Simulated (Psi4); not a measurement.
**C2H5N (N-methylmethanimine): a chain of runs**

Wanted: a geometry optimisation (singlet C2H5N, CAM-B3LYP/pcseg-1), then the energy (doublet C2H5N+, UCAM-B3LYP/pcseg-1), then a geometry optimisation (doublet C2H5N+, UCAM-B3LYP/pcseg-1), then the energy (singlet C2H5N, CAM-B3LYP/pcseg-1) of C2H5N. 

The results are computed with Psi4 1.11.

**The experiment to reproduce.**

NIST CCCBDB quotes, for the gas: dipole moment 1.53 D.

The results are compared with them further down.

## Step 1: The structure to begin with

The species is C2H5N (8 atoms), meant as a singlet with charge 0. As SMILES, `C=NC`. All atoms were displaced at random from a relaxed shape. The run starts from this shape.

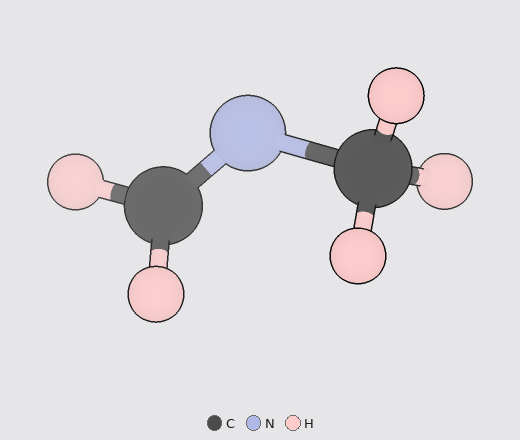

Viewed from a chosen angle; carbon dark grey, nitrogen light blue, hydrogen pink.

## Step 2: A structure relaxation at CAM-B3LYP/pcseg-1 (density fitting) (run 1)

c2h5n.inp

```
memory 1.6 GB

molecule system {
  0 1
  C     -0.677051     0.668793    -0.850316
  N      0.422079     0.364355    -0.575033
  C      0.672550    -0.595841     0.588643
  H     -1.598873     0.514392    -0.170443
  H     -0.875019     1.373430    -1.575944
  H     -0.269223    -0.711089     1.161991
  H      1.017177    -1.507907     0.251026
  H      1.364754    -0.132784     1.265382
  symmetry c1
}

set basis pcseg-1

result, w = optimize("cam-b3lyp", return_wfn=True)
```

On the command line:

```bash
psi4 c2h5n.inp c2h5n.out -n 1
```

c2h5n.out:

```text
[...]
  Running in c1 symmetry.
[...]
  Nuclear repulsion =   72.980686021926701
[...]
  Multiplicity = 1
[...]
  Nalpha       = 12
  Nbeta        = 12
[...]
    Number of basis functions: 67
[...]
   @DF-RKS iter   1:  -133.62218654477331   -3.71515e-01   8.89118e-03 DIIS/ADIIS
[...]
   @DF-RKS iter   9:  -133.84141662590449   -5.96856e-13   1.83298e-09 DIIS
[...]
    Orbital Energies [Eh]
    ---------------------
    Doubly Occupied:
       1A    -14.388674     2A    -10.289490     3A    -10.272000
       4A     -1.010003     5A     -0.793944     6A     -0.657385
       7A     -0.551293     8A     -0.531453     9A     -0.505906
      10A     -0.446699    11A     -0.370577    12A     -0.319917
[...]
  @DF-RKS Final Energy:  -133.84141662590449
   => Energetics <=
    Nuclear Repulsion Energy =             72.2687527948388606
    One-Electron Energy =                -322.3497898788888278
    Two-Electron Energy =                 130.3231199104286020
    DFT Exchange-Correlation Energy =     -14.0834994522831369
    Empirical Dispersion Energy =           0.0000000000000000
    VV10 Nonlocal Energy =                  0.0000000000000000
    Total Energy =                       -133.8414166259045146
[...]
 Multipole Moments:
 ------------------------------------------------------------------------------------
     Multipole            Electronic (a.u.)      Nuclear  (a.u.)        Total (a.u.)
 ------------------------------------------------------------------------------------
 L = 1.  Multiply by 2.5417464519 to convert [e a0] to [Debye]
 Dipole X            :          0.3650422           -0.8508407           -0.4857985
 Dipole Y            :          0.9479172           -1.0888660           -0.1409487
 Dipole Z            :         -1.4577398            1.8200093            0.3622695
 Magnitude           :                                                    0.6221784
[...]
  -Total Gradient:
     Atom            X                  Y                   Z
    ------   -----------------  -----------------  -----------------
       1        0.000119005814    -0.000028337535     0.000029894591
       2       -0.000072799068     0.000016230285     0.000011974084
       3       -0.000021048991     0.000023324889    -0.000030236875
       4        0.000005549334    -0.000001127656    -0.000008975004
       5       -0.000008963740    -0.000008854749     0.000001226936
       6       -0.000004193542    -0.000009589520     0.000010257162
       7        0.000007098623    -0.000011641028     0.000007175134
       8        0.000006316887    -0.000000241141    -0.000003289773
[...]
    Final optimized geometry and variables:
    Molecular point group: c1
    Full point group: C1
    Geometry (in Angstrom), charge = 0, multiplicity = 1:
    C           -0.827094958765     0.603433836198    -0.570651344829
    N            0.330214544442     0.162890758889    -0.340762969440
    C            0.517898719746    -0.696008536343     0.805334269089
    H           -1.703119715598     0.365917896037     0.059214984885
    H           -0.992045144039     1.255581337564    -1.433531437037
    H           -0.407020860721    -0.881497417275     1.378650718374
    H            0.929028251084    -1.654796491506     0.467915598984
    H            1.266587573002    -0.246195488988     1.468100816087
    Psi4 run time: 0:01:13.39
[...]
```

Standard output:

```text
Optimizer: Optimization complete!
```

Run time: 75 s. Hardware: 1 thread of AMD EPYC 7R43 (Zen 3), shared host; peak memory 0.57 GiB.

Step by step:

```tsv
step	energy from the first frame kept (eV)	largest force (eV/Å)
0	0.0000	9.6410
1	-0.6983	1.9669
2	-0.7494	0.4805
3	-0.7544	0.1762
4	-0.7561	0.0444
5	-0.7562	0.0165
6	-0.7562	0.0065
```

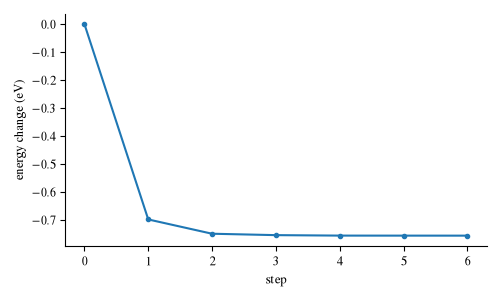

Energy along the run.

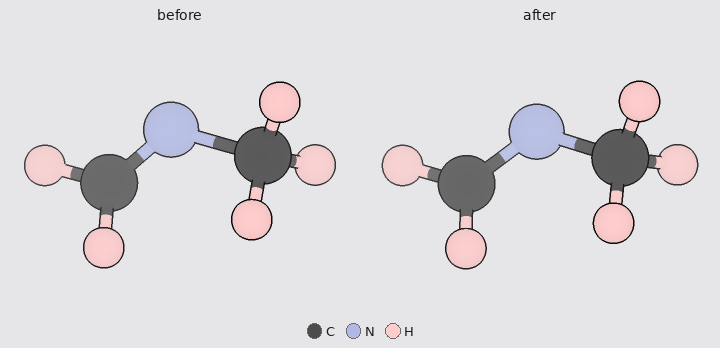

Before and after, at one scale.

After the run. Bond lengths: C1–N2 1.259 Å, N2–C3 1.444 Å, C1–H4 1.105 Å, C1–H5 1.094 Å, C3–H6 1.104 Å, C3–H7 1.096 Å, C3–H8 1.096 Å. Angles: C1–N2–C3 118.2°, N2–C1–H4 123.3°, N2–C1–H5 119.4°, N2–C3–H6 113.8°, N2–C3–H7 108.9°, N2–C3–H8 108.9°, H4–C1–H5 117.3°, H6–C3–H7 109.1°, H6–C3–H8 109.1°, H7–C3–H8 106.8°.

## Step 3: The doublet cation: the energy at UCAM-B3LYP/pcseg-1 (density fitting) (run 2)

c2h5n.in

```
memory 1600 MB

molecule system {
  1 2
  C
  N 1 1.25948
  C 2 1.444462 1 118.17735
  H 1 1.104792 2 123.32226 3 -0.00439
  H 1 1.094107 4 117.27315 2 179.98764
  H 3 1.10389 2 113.77395 1 -0.00292
  H 3 1.096428 6 109.09107 2 -121.85066
  H 3 1.096416 7 106.78209 6 117.7717
}

set {
  basis pcseg-1
  reference uks
}

energy("cam-b3lyp")
print_variables()
```

On the command line:

```bash
psi4 c2h5n.in c2h5n.out -n 1
```

c2h5n.out:

```text
[...]
  Running in c1 symmetry.
[...]
  Nuclear repulsion =   72.268771157603624
[...]
  Multiplicity = 2
[...]
  Nalpha       = 12
  Nbeta        = 11
[...]
    Number of basis functions: 67
[...]
   @DF-UKS iter   1:  -133.40128852666470   -1.94000e-01   5.55341e-03 ADIIS/DIIS
[...]
   @DF-UKS iter  11:  -133.47921702282468   -4.83498e-08   5.96939e-07 DIIS
[...]
   @S^2 Observed:                7.623827668E-01
[...]
    Orbital Energies [Eh]
    ---------------------
    Alpha Occupied:
       1A    -14.771249     2A    -10.591581     3A    -10.527247
       4A     -1.344140     5A     -1.075360     6A     -0.946481
       7A     -0.851607     8A     -0.831527     9A     -0.780617
      10A     -0.708754    11A     -0.681185    12A     -0.654184
    Alpha Virtual:
      13A     -0.250707    14A     -0.109271    15A     -0.070093
      16A     -0.063402    17A     -0.043425    18A     -0.025266
      19A     -0.014181    20A      0.089444    21A      0.183830
      22A      0.224532    23A      0.250026    24A      0.296100
      25A      0.319445    26A      0.367633    27A      0.414519
[...]
  @DF-UKS Final Energy:  -133.47921702282468
   => Energetics <=
    Nuclear Repulsion Energy =             72.2687711576036236
    One-Electron Energy =                -315.3717683038012183
    Two-Electron Energy =                 123.4981080260928508
    DFT Exchange-Correlation Energy =     -13.8743279027199549
    Empirical Dispersion Energy =           0.0000000000000000
    VV10 Nonlocal Energy =                  0.0000000000000000
    Total Energy =                       -133.4792170228246846
[...]
 Multipole Moments:
 ------------------------------------------------------------------------------------
     Multipole            Electronic (a.u.)      Nuclear  (a.u.)        Total (a.u.)
 ------------------------------------------------------------------------------------
 L = 1.  Multiply by 2.5417464519 to convert [e a0] to [Debye]
 Dipole X            :         -0.0000711            0.0001537            0.0000825
 Dipole Y            :          2.0259396           -2.2841321           -0.2581925
 Dipole Z            :         -0.5840867           -0.0687544           -0.6528411
 Magnitude           :                                                    0.7020434
[...]
```

It took 18 s on 1 thread of AMD EPYC 7R43 (Zen 3), shared host; peak memory 0.54 GiB.

## Step 4: The doublet cation: a structure relaxation at UCAM-B3LYP/pcseg-1 (density fitting) (run 3)

input.dat

```
memory 1600 mb

molecule geom {
  1 2
  C     -0.699490     0.731446    -0.808859
  N      0.457819     0.290903    -0.578971
  C      0.645503    -0.567996     0.567126
  H     -1.575515     0.493930    -0.178993
  H     -0.864441     1.383594    -1.671740
  H     -0.279416    -0.753485     1.140443
  H      1.056633    -1.526784     0.229707
  H      1.394192    -0.118183     1.229893
  symmetry c1
}

set basis pcseg-1
set reference uks

optimize('cam-b3lyp')
```

On the command line:

```bash
psi4 input.dat output.dat -n 1
```

output.dat, cut to the lines that bear on the results:

```text
[...]
  Running in c1 symmetry.
[...]
  Nuclear repulsion =   72.268764107732423
[...]
  Multiplicity = 2
[...]
  Nalpha       = 12
  Nbeta        = 11
[...]
    Number of basis functions: 67
[...]
   @DF-UKS iter   1:  -133.40128852926534   -1.94000e-01   5.55341e-03 DIIS/ADIIS
[...]
   @DF-UKS iter   8:  -133.51091555639044   -5.40012e-13   4.24566e-09 DIIS
[...]
   @S^2 Observed:                7.607510272E-01
[...]
  @DF-UKS Final Energy:  -133.51091555639044
   => Energetics <=
    Nuclear Repulsion Energy =             71.6471566425568938
    One-Electron Energy =                -314.2464277897130387
    Two-Electron Energy =                 122.9766767965967347
    DFT Exchange-Correlation Energy =     -13.8883212058310459
    Empirical Dispersion Energy =           0.0000000000000000
    VV10 Nonlocal Energy =                  0.0000000000000000
    Total Energy =                       -133.5109155563904437
[...]
 Multipole Moments:
 ------------------------------------------------------------------------------------
     Multipole            Electronic (a.u.)      Nuclear  (a.u.)        Total (a.u.)
 ------------------------------------------------------------------------------------
 L = 1.  Multiply by 2.5417464519 to convert [e a0] to [Debye]
 Dipole X            :         -0.5047741            0.0893398           -0.4154344
 Dipole Y            :          0.9616271           -0.8241217            0.1375054
 Dipole Z            :         -1.1838721            1.1304003           -0.0534718
 Magnitude           :                                                    0.4408545
[...]
  -Total Gradient:
     Atom            X                  Y                   Z
    ------   -----------------  -----------------  -----------------
       1        0.000008799435    -0.000035396142     0.000047556435
       2        0.000037622205    -0.000001157655    -0.000010446109
       3       -0.000046345005     0.000028659798    -0.000025298474
       4       -0.000003810388     0.000005397520    -0.000006583588
       5       -0.000001026975    -0.000000676207     0.000000755116
       6       -0.000007032413    -0.000003238507     0.000006965851
       7        0.000004437142     0.000000325245     0.000002693527
       8        0.000003432156    -0.000003881413    -0.000000279660
[...]
    Final optimized geometry and variables:
    Molecular point group: c1
    Full point group: C1
[...]
```

The script printed:

```text
Optimizer: Optimization complete!
```

Wall time 2 min (1 thread of AMD EPYC 7R43 (Zen 3), shared host); peak memory 0.56 GiB.

Step by step:

```tsv
step	energy from the first frame kept (eV)	largest force (eV/Å)
0	0.0000	4.9684
1	-0.7398	1.6378
2	-0.8333	0.4491
3	-0.8541	0.2031
4	-0.8612	0.0914
5	-0.8622	0.0575
6	-0.8623	0.0612
7	-0.8625	0.0104
8	-0.8626	0.0031
```

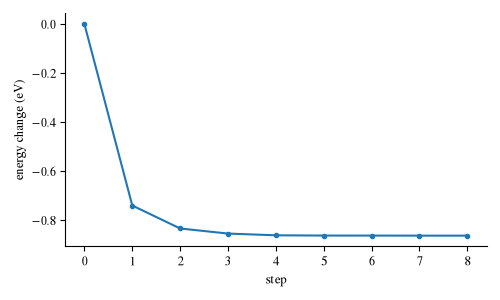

Energy along the run.

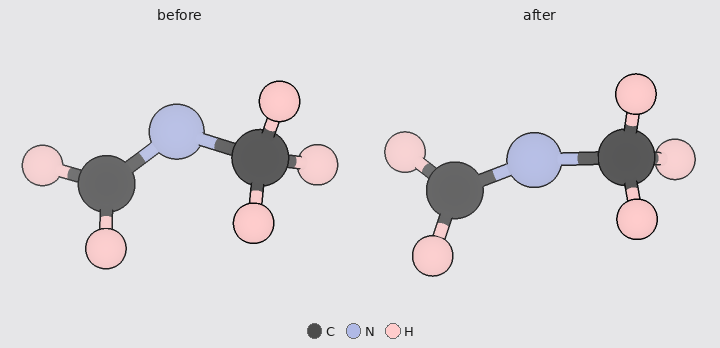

Before and after, at one scale.

After the run. Bond lengths: C1–N2 1.233 Å, N2–C3 1.411 Å, C1–H4 1.106 Å, C1–H5 1.102 Å, C3–H6 1.105 Å, C3–H7 1.095 Å, C3–H8 1.095 Å. Angles: C1–N2–C3 157.5°, N2–C1–H4 120.6°, N2–C1–H5 120.0°, N2–C3–H6 107.8°, N2–C3–H7 109.2°, N2–C3–H8 109.2°, H4–C1–H5 119.4°, H6–C3–H7 109.6°, H6–C3–H8 109.6°, H7–C3–H8 111.5°.

## Step 5: A single-point energy at CAM-B3LYP/pcseg-1 (density fitting) (run 4)

input.inp

```
memory 1600 mb

molecule mol {
  0 1
  C     -0.705458     0.829270    -0.944655
  N      0.216497     0.220361    -0.398249
  C      0.848910    -0.607203     0.553767
  H     -1.731567     0.784009    -0.534661
  H     -0.511284     1.425770    -1.850227
  H      0.081475    -0.937354     1.277671
  H      1.273886    -1.480066     0.046286
  H      1.621086    -0.031103     1.075194
  units angstrom
  symmetry c1
}

set basis pcseg-1
set reference rks

result, w = energy("cam-b3lyp", return_wfn=True)
```

On the command line:

```bash
psi4 -i input.inp -o input.out -n 1
```

input.out:

```text
[...]
  Running in c1 symmetry.
[...]
  Nuclear repulsion =   71.647159939808020
[...]
  Multiplicity = 1
[...]
  Nalpha       = 12
  Nbeta        = 12
[...]
    Number of basis functions: 67
[...]
   @DF-RKS iter   1:  -133.61241886699281   -4.01947e-01   9.02727e-03 ADIIS/DIIS
[...]
   @DF-RKS iter   8:  -133.80499716675493   -4.21987e-08   5.28787e-07 DIIS
[...]
    Orbital Energies [Eh]
    ---------------------
    Doubly Occupied:
       1A    -14.362881     2A    -10.292409     3A    -10.288174
       4A     -0.992956     5A     -0.819409     6A     -0.639120
       7A     -0.543952     8A     -0.536471     9A     -0.516363
      10A     -0.475956    11A     -0.372495    12A     -0.253485
[...]
  @DF-RKS Final Energy:  -133.80499716675493
   => Energetics <=
    Nuclear Repulsion Energy =             71.6471599398080201
    One-Electron Energy =                -321.1121658404896380
    Two-Electron Energy =                 129.7574055754197104
    DFT Exchange-Correlation Energy =     -14.0973968414930155
    Empirical Dispersion Energy =           0.0000000000000000
    VV10 Nonlocal Energy =                  0.0000000000000000
    Total Energy =                       -133.8049971667549016
[...]
 Multipole Moments:
 ------------------------------------------------------------------------------------
     Multipole            Electronic (a.u.)      Nuclear  (a.u.)        Total (a.u.)
 ------------------------------------------------------------------------------------
 L = 1.  Multiply by 2.5417464519 to convert [e a0] to [Debye]
 Dipole X            :         -0.1243437            0.0893384           -0.0350053
 Dipole Y            :          0.6781760           -0.8241207           -0.1459447
 Dipole Z            :         -0.9130668            1.1303991            0.2173323
 Magnitude           :                                                    0.2641184
[...]
```

Run time: 11 s. Hardware: 1 thread of AMD EPYC 7R43 (Zen 3), shared host; peak memory 0.51 GiB.

## Step 6: What came out

| quantity | value |
| --- | --- |
| run 1, CAM-B3LYP/pcseg-1: total energy at the end | -133.84142 Eh |
| run 1, CAM-B3LYP/pcseg-1: dipole moment | 1.58 D |
| run 1, CAM-B3LYP/pcseg-1: HOMO energy | -8.71 eV |
| run 1, CAM-B3LYP/pcseg-1: LUMO energy | 1.11 eV |
| run 1, CAM-B3LYP/pcseg-1: HOMO–LUMO gap | 9.82 eV |
| doublet cation, run 2: total energy | -133.47922 Eh |
| doublet cation, run 2: HOMO energy (highest over α and β) | -17.59 eV |
| doublet cation, run 2: LUMO energy (lowest over α and β) | -10.99 eV |
| doublet cation, run 2: ⟨S²⟩ | 0.762 |
| doublet cation, run 3: total energy at the end | -133.51092 Eh |
| doublet cation, run 3: HOMO energy (highest over α and β) | -16.47 eV |
| doublet cation, run 3: LUMO energy (lowest over α and β) | -9.11 eV |
| doublet cation, run 3: ⟨S²⟩ | 0.761 |
| run 4, CAM-B3LYP/pcseg-1: total energy | -133.80500 Eh |
| run 4, CAM-B3LYP/pcseg-1: dipole moment | 0.67 D |
| run 4, CAM-B3LYP/pcseg-1: HOMO energy | -6.90 eV |
| run 4, CAM-B3LYP/pcseg-1: LUMO energy | 1.39 eV |
| run 4, CAM-B3LYP/pcseg-1: HOMO–LUMO gap | 8.29 eV |
| adiabatic ionisation energy (to the doublet cation, no zero-point term) | 8.993 eV |

The adiabatic ionisation energy (to the doublet cation, no zero-point term) is 8.99 eV (207 kcal/mol). The optimisation (run 1, CAM-B3LYP/pcseg-1) took 7 steps and changed the energy by -0.756 eV. At CAM-B3LYP/pcseg-1: Experiment gives 1.53 D for the dipole moment (NIST CCCBDB), so the computed value is 0.05 D (3 %) too high. The optimisation (doublet cation, run 3) took 9 steps and changed the energy by -0.863 eV.
